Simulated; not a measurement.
# Charge state −2 of V_Cd in CdSe (P6_3mc), part 2 of 2

Aim: the structure, spin and electronic states of V_Cd in CdSe (P6_3mc) with charge −2. The model is a cell of 72 host atoms with 1 Cd taken out.

Plane-wave PAW DFT, r2SCAN; relaxation and single points of a defect supercell at fixed charge in a uniform background.

So far: Starting point; Geometry, r2SCAN.

### Step 2. Geometry, r2SCAN (continued)

Level of this step: plane-wave PAW DFT, r2SCAN; relaxation of all atoms of a defect supercell at fixed charge in a uniform background; PAW set soft_1.

Relaxation path:

| step | energy less that of the first step (eV) | largest force component (eV/Å) |
| --- | --- | --- |
| 1 | 0.0000 | 0.9069 |
| 2 | -0.9345 | 0.5665 |
| 3 | -1.1376 | 0.0654 |
| 4 | -1.1452 | 0.0226 |
| 5 | -1.1457 | 0.0077 |

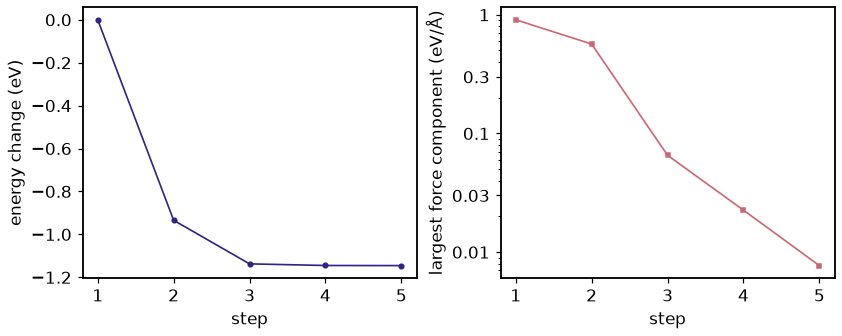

Energy and largest force along the relaxation.

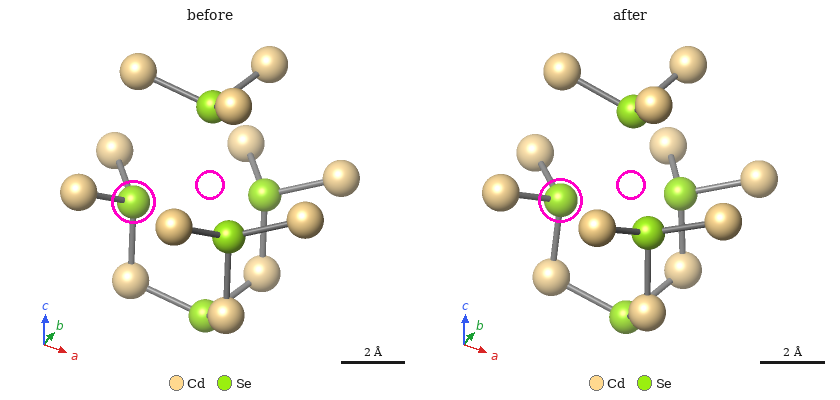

Before and after: the atoms that start within 5 Å of the centre. Se12, which moves most, is ringed if it is among them. A ring with no atom in it marks the empty centre.

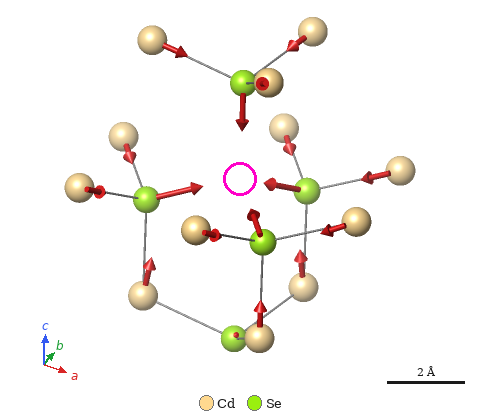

Displacements in the relaxation from the typed sites near the centre, exaggerated, the mean shift taken out; the longest in the cell stands for 0.25 Å. A ring marks the centre wherever it is empty.

The atoms that moved most (Å, from the sites as typed, ahead of the random displacement, the mean shift of all atoms taken out):

| atom | dx | dy | dz | length |
| --- | --- | --- | --- | --- |
| Se12 | 0.194 | 0.137 | 0.082 | 0.251 |
| Se43 | -0.022 | -0.236 | 0.082 | 0.251 |
| Se36 | -0.173 | 0.099 | 0.074 | 0.213 |
| Se38 | 0.005 | -0.004 | -0.201 | 0.202 |
| Cd5 | -0.018 | 0.160 | -0.062 | 0.172 |
| Cd68 | -0.147 | -0.063 | -0.063 | 0.172 |
| Cd41 | 0.006 | -0.031 | 0.154 | 0.157 |
| Cd10 | 0.028 | 0.009 | 0.153 | 0.155 |

The largest force component ends at 0.0077 eV/Å, within the tolerance of 0.02 eV/Å. The energy fell by 1.15 eV, counted from the randomly displaced start.

The atoms nearest to the centre after the run:

| atom | distance (Å) |
| --- | --- |
| Se12 | 2.402 |
| Se43 | 2.406 |
| Se36 | 2.447 |
| Se38 | 2.460 |
| Cd41 | 4.194 |
| Cd10 | 4.194 |
| Cd5 | 4.211 |
| Cd68 | 4.216 |
| Cd34 | 4.222 |
| Cd14 | 4.224 |
| Cd45 | 4.225 |
| Cd13 | 4.230 |
| Cd37 | 4.231 |
| Cd44 | 4.233 |
| Cd29 | 4.235 |
| Cd60 | 4.236 |

### Step 3. Levels and charges at this geometry

Defect states can disperse in a cell of this size, so the energy is taken again at a 2×2×2 shifted mesh, on the relaxed structure. This run also reports how far each state near the gap is spread.

The sampling is now a 2×2×2 shifted mesh.

The input, qm2.point/input.yaml:

```yaml
crystal:
  checkpoint: "../qm2.relax.run"
  host: checkpoint
total_charge: -2
basis:
  ecutwfc: 500
  xc_grid: 2
hamiltonian:
  xc: r2scan
  pseudopotentials: { kind: paw, paw: { folder: soft_1 } }
kpoints:
  mp_grid: { grid: [2, 2, 2], shift: [0.5, 0.5, 0.5] }
scf:
  occupations: { method: fermi_dirac, width: 0.01 }
  max_iter: 100
output:
  forces: true
  eigenvalues: true
  charged_corrections:
    epsilon: [8.02, 8.02, 8.09]
    static_epsilon: [11.43, 11.43, 12.09]
    defect_position: [0.444444, 0.555556, 0.500029]
  eigenstates: { localisation: true }
  populations: true
checkpoint:
  read: "../qm2.relax.run"
  write: "../qm2.point.run"
  compress: false
  write_wavefunctions: false
  write_every: 100000
```

The run is started by

```bash
$ dft run input.yaml --threads 6 --pin off --max-ram 37683MiB --backend cuda --events-out ev --progress --plain --runs-dir out
```

Numbers of over 12 decimals in the logs are rounded to 6 here.

The program printed:

```text
[...]
crystal.checkpoint: the structure is that of <dir>, a `relax` run, at its step 5: its result, under r2scan at a charge of -2 e; 71 atoms read, 0 with a starting moment; crystal.structure_sha256 for this input is
[...]
GPU FFT provider: cuFFT
GPU libraries: cuBLAS 13.8.2, cuFFT 12.4.0, cuSOLVER 12.3.4
Crystal: 71 atoms, lattice volume = 2079.577 Å³
Basis set: ecut = 500 eV, 52785 PW (Γ), exchange–correlation on 192×192×216 points (8 copies of the dense FFT grid, shifted against one another)
Bands: 767, of which v1, the nominal top of the filled ones, is band 639 counted from 1 (638 counted from 0)
Symmetry: 1 space group operations
[...]
k-points: 4 of 8 (time reversal used)
[...]
Stability of the state it starts from, as read at its close in the unpolarized treatment: not read negative (Ritz values of 1 − χ₀K, real part plus size of imaginary part, from 0.90 to 1.5, by its mixing steps under no symmetry)
[...]
GPU buffer pool allocated for 995328 grid points (all kernels)
[...]
SCF iter   7: F=-486639.790161 eV  HF=-486639.790161 eV  |F-HF|=8.03e-9  |Δ(HF+E_count)|=   1.10e-7  Δρ=1.19e-6  dr2=3.03e-8  dr2_τ=8.21e-10  ethr=7.82e-12  ⟨swp⟩=6.5  Hψ=11513  notcnv=0
SCF 1 converged in 7 iterations: F = -486639.790161 eV  dr2 = 3.03e-8
[...]
SCF converged after 7 iterations
Free energy (F): -486639.790161 eV
[...]
Internal energy: -486639.790161 eV  (E = F + TS)
E sigma→0 (E₀):  -486639.790161 eV
Fermi energy:    7.416227 eV
[...]
--- Forces (eV/Å), atoms counted from 1 ---
  atom   1  Cd     0.01847563    -0.01047417     0.01382928
  atom   2  Cd    -0.01887852     0.00533336     0.01252745
  [... 2 atoms left out ...]
  atom   5  Cd     0.01991760     0.00369359     0.00846277
  [... 4 atoms left out ...]
  atom  10  Cd    -0.01775660     0.00992103     0.01212559
  [... 1 atom left out ...]
  atom  12  Se    -0.02788827    -0.06424843     0.00339492
  [... 1 atom left out ...]
  atom  14  Cd    -0.01591825     0.01445143     0.01589561
  [... 19 atoms left out ...]
  atom  34  Cd    -0.01406217     0.00942552     0.01056778
  [... 1 atom left out ...]
  atom  36  Se    -0.02263297     0.00646351    -0.00389090
  [... 1 atom left out ...]
  atom  38  Se     0.00708531    -0.00504304    -0.02299798
  [... 2 atoms left out ...]
  atom  41  Cd    -0.01729309     0.01225797     0.00873308
  [... 1 atom left out ...]
  atom  43  Se     0.04288255     0.05615685     0.00500135
  [... 24 atoms left out ...]
  atom  68  Cd     0.00479509    -0.02180763     0.01002055
  [... 3 atoms left out ...]
  max |Σ_I F_I| component: 1.80e-2 eV/Å
[...]
F Makov-Payne    = n/a  (the rows are of the electrons' constant alone; dft place-levels tells what screens the charge)
[...]
--- Band table (eV) ---
[...]
[... further k-points left out ...]
--- Löwdin populations: 71 sites ---
  site symbol       q [e]
     0     Cd     18.7436
     1     Cd     18.7466
  [... 2 atoms left out ...]
     4     Cd     18.7578
  [... 4 atoms left out ...]
     9     Cd     18.7573
  [... 1 atom left out ...]
    11     Se     16.9937
  [... 1 atom left out ...]
    13     Cd     18.7552
  [... 19 atoms left out ...]
    33     Cd     18.7563
  [... 1 atom left out ...]
    35     Se     17.0025
  [... 1 atom left out ...]
    37     Se     17.0017
  [... 2 atoms left out ...]
    40     Cd     18.7573
  [... 1 atom left out ...]
    42     Se     16.9937
  [... 24 atoms left out ...]
    67     Cd     18.7578
  [... 3 atoms left out ...]
  spilling = 0.005034 (of n_electrons = 1278.000000)
```

It took 31 s on 1 × NVIDIA H100 80GB HBM3 with 6 threads of AMD EPYC 7R13 (Zen 3), shared host; peak memory 6.1 GiB.

Under r2SCAN at a 2×2×2 shifted mesh the largest force component on this structure is 0.06 eV/Å.

States next to the filling edge at the first k-point, on the run's own zero (eigenstates.tsv). The participation number counts the atoms that a state is spread over, of 71; bands count from 0.

| spin | band | energy (eV) | occupation | participation | largest share on | share |
| --- | --- | --- | --- | --- | --- | --- |
| both | 633 | 6.045 | 2.00 | 38.5 | Se38 | 0.07 |
| both | 634 | 6.091 | 2.00 | 41.9 | Se43 | 0.06 |
| both | 635 | 6.130 | 2.00 | 39.2 | Se36 | 0.05 |
| both | 636 | 6.245 | 2.00 | 13.5 | Se12 | 0.21 |
| both | 637 | 6.397 | 2.00 | 9.3 | Se38 | 0.29 |
| both | 638 | 6.460 | 2.00 | 9.4 | Se36 | 0.27 |
| both | 639 | 8.755 | 0.00 | 69.2 | Cd17 | 0.02 |
| both | 640 | 9.278 | 0.00 | 58.5 | Cd17 | 0.03 |
| both | 641 | 9.361 | 0.00 | 58.1 | Cd1 | 0.03 |
| both | 642 | 9.566 | 0.00 | 64.4 | Cd48 | 0.02 |
| both | 643 | 9.702 | 0.00 | 60.0 | Cd25 | 0.03 |

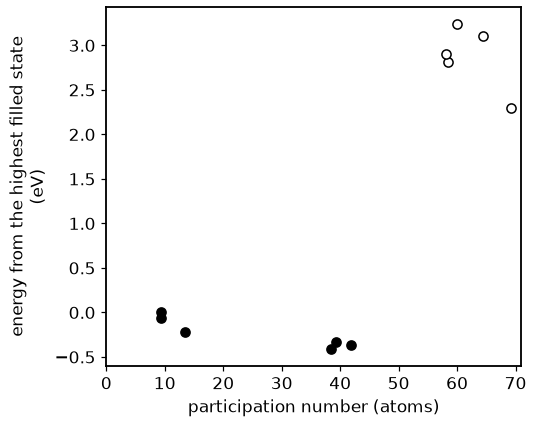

States next to the filling edge at the first k-point: energy against spread. Filled marks are occupied, open marks empty.

Under r2SCAN at the first k-point of a 2×2×2 shifted mesh, the highest filled state is spread over 9 of 71 atoms, and the lowest empty one, 2.30 eV above it, is spread over 69 of 71 atoms.

Valence electrons by atom (Löwdin), nearest atoms first, with the excess over far atoms of the same element, which can also hold differences between inequivalent host sites (the log counts sites from 0):

| atom | distance from the centre (Å) | electrons | excess |
| --- | --- | --- | --- |
| Se12 | 2.40 | 16.994 | -0.110 |
| Se43 | 2.41 | 16.994 | -0.110 |
| Se36 | 2.45 | 17.003 | -0.102 |
| Se38 | 2.46 | 17.002 | -0.102 |
| Cd41 | 4.19 | 18.757 | 0.013 |
| Cd10 | 4.19 | 18.757 | 0.013 |
| Cd5 | 4.21 | 18.758 | 0.014 |
| Cd68 | 4.22 | 18.758 | 0.014 |

From the caveats of place-levels on the r2SCAN run of this state at a 2×2×2 shifted mesh, each cut to its opening words:

- charge −2: it parts from the run at its places by a charge that spreads by about 3.1 Å along one vector (2 Å or more is wide), by its potential at epsilon [8.02, 8.02, [...]

### Step 4. Outcome

| Property | Result |
| --- | --- |
| charge | −2 |
| total moment | none, the run has no spin polarisation |
| energy gained in the first finished relaxation of this state as set up | 1.15 eV, from the randomly displaced start |
| largest displacement from the ideal sites | 0.25 Å |
| atoms nearest to the centre | Se 2.40, Se 2.41, Se 2.45, Se 2.46, Cd 4.19, Cd 4.19, Cd 4.21, Cd 4.22, Cd 4.22, Cd 4.22, Cd 4.23, Cd 4.23, Cd 4.23, Cd 4.23 Å |
| highest filled state at the first k-point | spread over 9 of 71 atoms |
| lowest empty state at the first k-point | 2.30 eV above it, spread over 69 of 71 atoms |

In words: At charge −2 the cell relaxes by 1.15 eV from its start (a figure that depends in part on that start) in its first finished relaxation; after the last one (r2SCAN) atoms stand up to 0.25 Å from the ideal sites; at the first k-point the highest filled state is spread over 9 of 71 atoms and the lowest empty one lies 2.30 eV above it. place-levels (r2SCAN) holds charge −2 at 0 μB, and puts (−1/−2) at 0.42 eV above the valence top, with a gap of 1.10 eV. The energy fell by 1.146 eV from the randomly displaced start; against the sites as typed, Se12 ends farthest off, by 0.25 Å, once the mean shift is taken out. Against a neutral run at the same places, place-levels reads the difference in charge as wide (3.14 Å where it is widest against the cell, wide from 1.95 Å); the carrier so read can be that of either run. Limits: r2SCAN makes the gap too small and tends to spread out bound carriers; spin–orbit coupling, which can matter with heavy atoms, is left out.

[Logs are printed without paths, hosts, clocks, repeated set-up lines and the standing remarks that a program may print on its own settings, such as how far it seeks lower states.]

[Hosts, paths, dates, database ids (printed as entryN), source tags and the programs' standing remarks are cut or masked in the printed files.]

[A defect's name tells the site on which it was built; relaxed atoms can leave that site.]

[For some hosts the program warned that the k-mesh of the response run may be too coarse for force constants and the static dielectric constant; such warnings are not shown here.]
